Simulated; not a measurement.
# Formation energy of V_Li in LiBr

A Li vacancy (V_Li) in LiBr (Fm3̄m), in a supercell of 54 atoms. The total energies were computed with PBE. Zero on the horizontal axis is the valence edge.

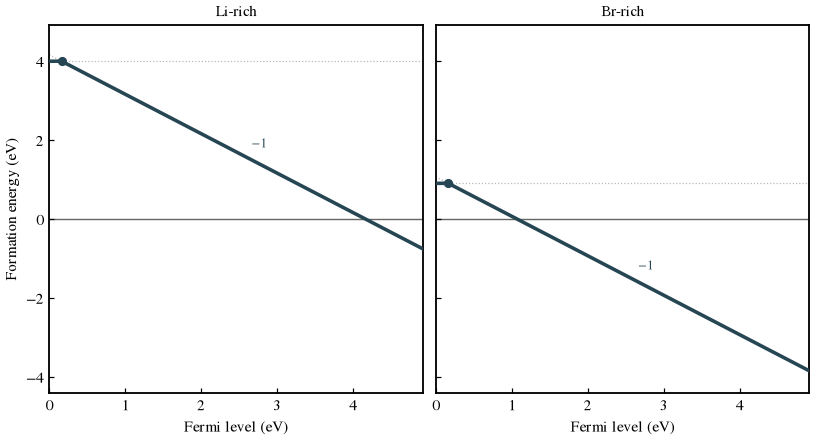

From the valence edge to the conduction edge the lowest charge state goes 0 → −1. The transition level is ε(0/−1) = 0.16 eV, counted from the valence edge. ε(0/−1) lies so close to a band edge that a cell of 54 atoms can't tell it from a shallow level. Going from Li-rich to Br-rich conditions lowers all formation energies by 3.09 eV and leaves the transition levels where they are. Dotted lines continue the other charge states. Under Li-rich and Br-rich conditions the energy falls below zero for some positions of the Fermi level, where the crystal would take up the defect by itself. Each limit is set by that element alone; where another compound of these elements is stable, the true range is narrower. Charge states from 0 to −1 were run. The corrections for finite cell size reach 0.23 eV. The gap of 4.92 eV is that of PBE, which is as a rule too small; with a hybrid functional levels can move by an eV or more too.

Wall times in the study that this comes from, which may hold more runs than are used here, all on 4 threads of Arm Neoverse V2, shared host:

| run | level | formula | atoms | charge | k-mesh | cutoff | runs | wall time |
| --- | --- | --- | --- | --- | --- | --- | --- | --- |
| relaxation of atoms | PBE | Li26Br27 | 53 | -1 | 1×1×1 | 420 eV | 1 | 14 s |
| relaxation of atoms | PBE, spin-polarised | Li26Br27 | 53 | 0 | 1×1×1 | 420 eV | 1 | 38 s |
| SCF | PBE | LiBr | 2 in the unit cell | 0 | 1×1×1 | 420 eV | 1 | 6.4 s |
| SCF and bands | PBE | LiBr | 2 | 0 | 9×9×9 | 420 eV | 2 | 0.63 to 0.64 s each |
| SCF, from a saved state | PBE | Li26Br27 | 53 | -1 | 2×2×2 | 420 eV | 1 | 68 s |
| SCF, from a saved state | PBE, spin-polarised | Li26Br27 | 53 | 0 | 2×2×2 | 420 eV | 1 | 2.2 min |
| SCF and fields at the nuclei, from a saved state | PBE, spin-polarised | Li26Br27 | 53 | 0 | 2×2×2 | 420 eV | 1 | 2.5 min |
| SCF | PBE | LiBr | 54 | 0 | 2×2×2 | 420 eV | 1 | 13 s |
| place-levels (post-processing) | PBE | Li26Br27 | 53 | 0 | – | – | 1 | 0.2 s |

Each time is that of one step. Some steps read the files of earlier runs, which need not all be listed here.
